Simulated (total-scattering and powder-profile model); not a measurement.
# Preferred orientation in the powder pattern of Fe₂Si₅

Fe₂Si₅ (space group P4/mmm, No. 123); a = 2.685 Å and c = 25.885 Å (computed by DFT). The lines were simulated for Cu Kα₁ and Kα₂ radiation, once for crystallites that point in all directions alike and once for a sample with a preferred orientation. Lines that stand closer than their width are drawn as one, and each pattern is scaled to its own strongest.

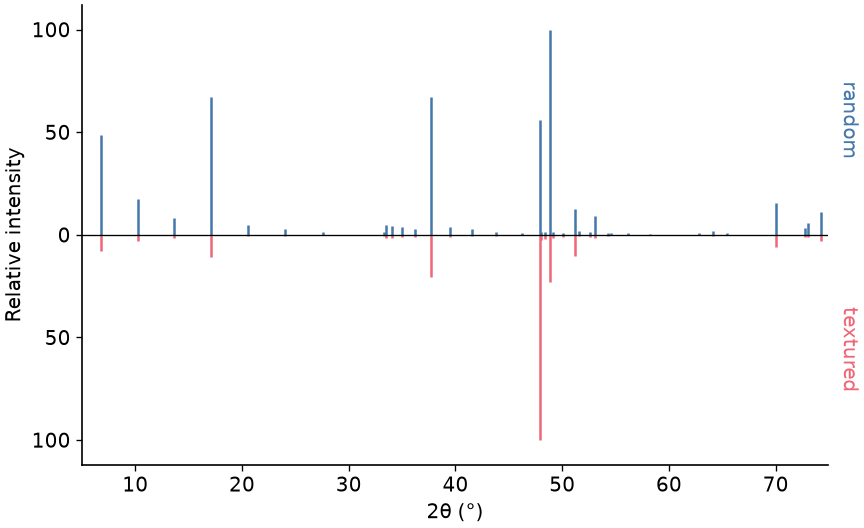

The clearest sign is the peak at 48.8°, (1 0 10): 100 % of the strongest in the random powder, 23 % in the textured one. The texture follows the March–Dollase function with parameter 0.5, under 1: crystallites lie mostly with (111) planes parallel to the sample's surface, as plates do, and reflections of planes near to them gain. Positions don't change, so such a pattern still fits the lattice but not the intensities that the structure alone would give. The structure is taken as given: this run doesn't tell whether it is the form that the compound takes at room conditions.
